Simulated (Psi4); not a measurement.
# HNO (nitroxyl) at M06-L/def2-TZVPPD

What is the energy change on altering one bond length of HNO (nitroxyl) at M06-L/def2-TZVPPD? 

Program for the calculation: Psi4 1.11.

1 further run of the same task is left out (set aside as unsound or not needed).

**The experiment to reproduce.**

NIST CCCBDB quotes, for the gas: dipole moment 1.67 D.

How close the calculation comes is told below.

**1. The structure to begin with**

HNO: 3 atoms, total charge 0, spin state singlet. SMILES: `N=O`. Geometry: relaxed at PBE0-D4/def2-TZVP.

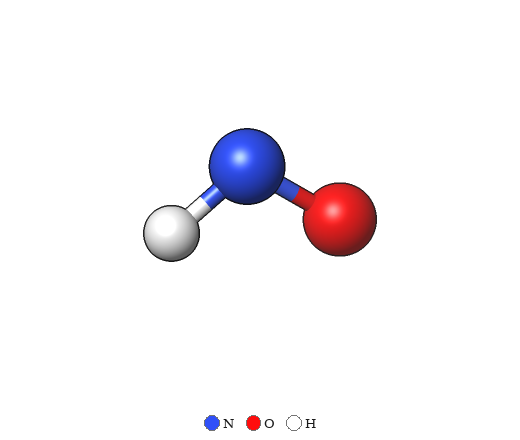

Viewed from a chosen angle; nitrogen blue, oxygen red, hydrogen white.

**2. Energy and gradient at M06-L/def2-TZVPPD**

hno.xyz reads:

```xyz
3
HNO
N     -0.283700     0.312790    -0.117160
O      0.755300     0.397200     0.456500
H     -0.471600    -0.709980    -0.339350
```

job.py reads:

```python
import psi4

psi4.set_memory('2200 MB')
psi4.set_num_threads(1)
psi4.set_output_file('psi4.out', False)

with open('hno.xyz') as f:
    atoms = ''.join(f.readlines()[2:])
geom = psi4.geometry('0 1\n' + atoms + 'symmetry c1')

psi4.set_options({
    'puream': True,
    'e_convergence': 1e-09,
    'd_convergence': 1e-08,
    'scf_type': 'pk',
    'dft_radial_points': 99,
    'dft_spherical_points': 590,
})

result = psi4.gradient('m06-l/def2-TZVPPD')
print('gradient / Eh bohr^-1')
print(result.np.round(6))
for k, v in sorted(psi4.core.scalar_variables().items()):
    print(f'{k:45s} {v:18.10f}')
```

Started as:

```sh
$ python job.py
```

psi4.out:

```text
[...]
  Running in c1 symmetry.
[...]
  Nuclear repulsion =   30.697191710216298
[...]
  Multiplicity = 1
[...]
  Nalpha       = 8
  Nbeta        = 8
[...]
    Number of basis functions: 94
[...]
   @RKS iter   1:  -130.44350691800958   -2.59143e-01   4.37875e-03 DIIS/ADIIS
[...]
   @RKS iter  11:  -130.51109180054689   -2.01794e-12   2.93392e-09 DIIS
[...]
    Orbital Energies [Eh]
    ---------------------
    Doubly Occupied:
       1A    -19.049890     2A    -14.299112     3A     -1.153656
       4A     -0.693939     5A     -0.500808     6A     -0.440829
       7A     -0.417966     8A     -0.204704
[...]
  @RKS Final Energy:  -130.51109180054689
   => Energetics <=
    Nuclear Repulsion Energy =             30.6971917102162983
    One-Electron Energy =                -238.6517526290169258
    Two-Electron Energy =                  93.2098876020158116
    DFT Exchange-Correlation Energy =     -15.7664184837620560
    Empirical Dispersion Energy =           0.0000000000000000
    VV10 Nonlocal Energy =                  0.0000000000000000
    Total Energy =                       -130.5110918005468932
[...]
 Multipole Moments:
 ------------------------------------------------------------------------------------
     Multipole            Electronic (a.u.)      Nuclear  (a.u.)        Total (a.u.)
 ------------------------------------------------------------------------------------
 L = 1.  Multiply by 2.5417464519 to convert [e a0] to [Debye]
 Dipole X            :          0.5643801           -0.8153048           -0.2509247
 Dipole Y            :          0.4618073           -0.9732402           -0.5114329
 Dipole Z            :          0.0000000           -0.0000000            0.0000000
 Magnitude           :                                                    0.5696725
[...]
  -Total Gradient:
     Atom            X                  Y                   Z
    ------   -----------------  -----------------  -----------------
       1        0.005224413924    -0.002772503928     0.000000000030
       2       -0.007143507871    -0.001261388569    -0.000000000015
       3        0.001905506258     0.004029531417    -0.000000000015
[...]
```

The script printed:

```text
gradient / Eh bohr^-1
[[ 0.005224 -0.002773  0.      ]
 [-0.007144 -0.001261 -0.      ]
 [ 0.001906  0.00403  -0.      ]]
CURRENT ENERGY                                   -130.5110918005
CURRENT REFERENCE ENERGY                         -130.5110918005
DD SOLVATION ENERGY                                 0.0000000000
DFT FUNCTIONAL TOTAL ENERGY                      -130.5110918005
DFT TOTAL ENERGY                                 -130.5110918005
DFT VV10 ENERGY                                     0.0000000000
DFT XC ENERGY                                     -15.7664184838
GRID ELECTRONS ALPHA                                7.9999999871
GRID ELECTRONS BETA                                 7.9999999871
GRID ELECTRONS TOTAL                               15.9999999743
NUCLEAR REPULSION ENERGY                           30.6971917102
ONE-ELECTRON ENERGY                              -238.6517526290
PCM POLARIZATION ENERGY                             0.0000000000
PE ENERGY                                           0.0000000000
SCF ITERATION ENERGY                             -130.5110918005
SCF ITERATIONS                                     11.0000000000
SCF TOTAL ENERGY                                 -130.5110918005
TWO-ELECTRON ENERGY                                93.2098876020
XC GRID RADIAL POINTS                              99.0000000000
XC GRID SPHERICAL POINTS                          590.0000000000
XC GRID TOTAL POINTS                           171884.0000000000
```

Wall time 47 s (1 thread of Intel Xeon at 2.50GHz (Skylake/Cascade Lake), shared host); peak memory 0.93 GiB.

**3. The distorted shape**

hno.json reads:

```json
{
 "schema_name": "qcschema_input",
 "schema_version": 1,
 "molecule": {
  "schema_name": "qcschema_molecule",
  "schema_version": 2,
  "symbols": ["N", "O", "H"],
  "geometry": [-0.4295801, 1.17097257, -0.09542361, 1.53384534, 1.33048435, 0.98863668, -0.89119484, -1.34166775, -0.64127856],
  "molecular_charge": 0,
  "molecular_multiplicity": 1,
  "fix_symmetry": "c1",
  "fix_com": true,
  "fix_orientation": true
 },
 "driver": "gradient",
 "model": {
  "method": "m06-l",
  "basis": "def2-TZVPPD"
 },
 "keywords": {
  "puream": true,
  "e_convergence": 1e-09,
  "d_convergence": 1e-08,
  "scf_type": "pk",
  "dft_radial_points": 99,
  "dft_spherical_points": 590
 }
}
```

Started as:

```sh
$ psi4 --qcschema hno.json -n 1 --memory 2200MB
```

stdout:

```text
[...]
  Running in c1 symmetry.
[...]
  Nuclear repulsion =   29.605711818448846
[...]
  Multiplicity = 1
[...]
  Nalpha       = 8
  Nbeta        = 8
[...]
    Number of basis functions: 94
[...]
   @RKS iter   1:  -130.42087915474451   -3.31697e-01   4.31420e-03 DIIS/ADIIS
[...]
   @RKS iter  12:  -130.48813179438582   -7.67386e-13   1.29685e-09 DIIS
[...]
    Orbital Energies [Eh]
    ---------------------
    Doubly Occupied:
       1A    -19.073256     2A    -14.332083     3A     -1.166897
       4A     -0.662379     5A     -0.484777     6A     -0.453516
       7A     -0.432446     8A     -0.217526
[...]
  @RKS Final Energy:  -130.48813179438582
   => Energetics <=
    Nuclear Repulsion Energy =             29.6057118184488459
    One-Electron Energy =                -236.3737136150997458
    Two-Electron Energy =                  91.9399887600491752
    DFT Exchange-Correlation Energy =     -15.6601187577841010
    Empirical Dispersion Energy =           0.0000000000000000
    VV10 Nonlocal Energy =                  0.0000000000000000
    Total Energy =                       -130.4881317943858221
[...]
 Multipole Moments:
 ------------------------------------------------------------------------------------
     Multipole            Electronic (a.u.)      Nuclear  (a.u.)        Total (a.u.)
 ------------------------------------------------------------------------------------
 L = 1.  Multiply by 2.5417464519 to convert [e a0] to [Debye]
 Dipole X            :         -8.4201517            8.3725072           -0.0476446
 Dipole Y            :        -17.6926353           17.4990150           -0.1936203
 Dipole Z            :         -6.6484630            6.5998496           -0.0486134
 Magnitude           :                                                    0.2052366
[...]
  -Total Gradient:
     Atom            X                  Y                   Z
    ------   -----------------  -----------------  -----------------
       1       -0.029052200557     0.052260055067    -0.009619171945
       2        0.036555654798     0.000227893455     0.019861013877
       3       -0.007507495516    -0.052501224447    -0.010245595389
[...]
```

The result, in JSON:

```text
{
 "driver": "gradient",
 "model": {
  "method": "m06-l",
  "basis": "def2-TZVPPD"
 },
 "success": true,
 "return_result": [-0.029052200556930308, 0.05226005506663156, -0.009619171945482369, 0.036555654798296255, 0.0002278934545089928, 0.019861013876642075, -0.007507495516390669, -0.052501224446707656, -0.01024559538940608],
 "properties": {
  "calcinfo_nbasis": 94,
  "calcinfo_nmo": 94,
  "calcinfo_nalpha": 8,
  "calcinfo_nbeta": 8,
  "calcinfo_natom": 3,
  "nuclear_repulsion_energy": 29.605711818448846,
  "return_energy": -130.48813179438582,
  "return_gradient": [-0.029052200556930308, 0.05226005506663156, -0.009619171945482369, 0.036555654798296255, 0.0002278934545089928, 0.019861013876642075, -0.007507495516390669, -0.052501224446707656, -0.01024559538940608],
  "scf_one_electron_energy": -236.37371361509975,
  "scf_two_electron_energy": 91.93998876004918,
  "scf_xc_energy": -15.660118757784101,
  "scf_dipole_moment": [-0.0476445576189235, -0.193620259382417, -0.04861339481945226],
  "scf_total_energy": -130.48813179438582,
  "scf_total_gradient": [-0.029052200556930308, 0.05226005506663156, -0.009619171945482369, 0.036555654798296255, 0.0002278934545089928, 0.019861013876642075, -0.007507495516390669, -0.052501224446707656, -0.01024559538940608],
  "scf_iterations": 12
 }
}
```

It took 42 s on 1 thread of Intel Xeon at 2.50GHz (Skylake/Cascade Lake), shared host; peak memory 0.91 GiB.

**4. What came out**

Level: M06-L/def2-TZVPPD.

```
                                                         quantity          value
                                        first shape: total energy  -130.51109 Eh
                                       first shape: dipole moment         1.45 D
                                         first shape: HOMO energy       -5.57 eV
                                         first shape: LUMO energy       -3.82 eV
                                       first shape: HOMO–LUMO gap        1.75 eV
                            first shape: largest force on an atom     0.373 eV/Å
                                    distorted shape: total energy  -130.48813 Eh
                                   distorted shape: dipole moment         0.52 D
                                     distorted shape: HOMO energy       -5.92 eV
                                     distorted shape: LUMO energy       -4.05 eV
                                   distorted shape: HOMO–LUMO gap        1.87 eV
                        distorted shape: largest force on an atom     3.114 eV/Å
energy change with the N1–H3 bond stretched from 1.063 to 1.382 Å       0.625 eV
```

What this shows: With the N1–H3 bond stretched from 1.063 to 1.382 Å the energy rises by 0.62 eV (14.4 kcal/mol). The first shape isn't relaxed at this level, so the change isn't measured from a minimum. The largest force (first shape) is 0.37 eV/Å: the shape isn't a stationary point for this species at this level. Experiment gives 1.67 D for the dipole moment (NIST CCCBDB), so the computed value is 0.22 D (13 %) too low.
